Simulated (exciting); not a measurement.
The F K edge of atom 5 in SrClF, space group P4/nmm, with 4 Sr at 2.49 Å (tetrahedral, site symmetry -4m2), was computed at 2 levels: exchange and screened direct term (singlet BSE) and independent particles. Common settings: exciting, all-electron LAPW+lo, LDA, 3×3×2 shifted k points, 50 conduction bands, |G+q| up to 3 bohr⁻¹, full RPA screening with nempty = 83, Lorentzian half width 0.45 eV.

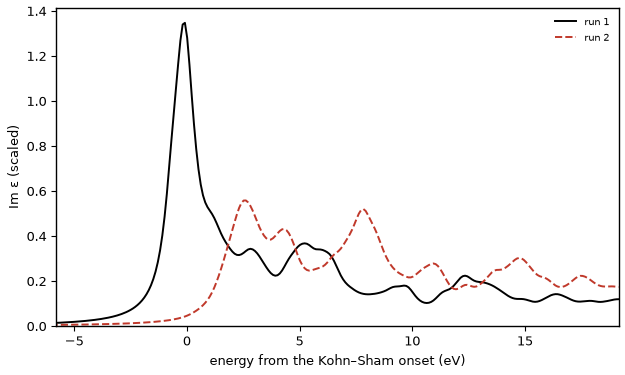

Energy from the Kohn–Sham onset, core level to the lowest empty state found on the meshes used; all runs on one relative scale.

Q: Which run is which, and why?

Run 1: exchange and screened direct term (singlet BSE); highest local maximum in the window at -0.1 eV. Run 2: independent particles; highest local maximum in the window at 2.6 eV. The attractive direct term pulls weight down: the curves pass 0.20 at -1.5 and 1.4 eV in the order of the runs. Fine structure above the first lines is partly noise of the 18-point mesh.

Measured cost of this study's runs, whether or not they are used above (exciting, LDA, LAPW, SrClF, 6 atoms), on shared hosts:

| run | k-mesh | empty bands | hardware | runs | wall time |
| --- | --- | --- | --- | --- | --- |
| SCF | 4×4×2 | – | 4 MPI ranks of Intel Xeon at 2.50GHz (Skylake/Cascade Lake) | 2 | 87 to 93 s each |
| core-level BSE | 3×3×2 | 50 | 4 MPI ranks of Intel Xeon at 2.50GHz (Skylake/Cascade Lake) | 1 | 23 min |
| independent-particle core spectrum, from stored matrix elements | 3×3×2 | 50 | 4 threads of Intel Xeon at 2.50GHz (Skylake/Cascade Lake) | 1 | 3 s |

Each time is that of one step. Some steps read the files of earlier runs, which need not all be listed here.

[Hosts, paths, dates, database ids (printed as entryN), source tags and the programs' standing remarks are cut or masked in the printed files.]
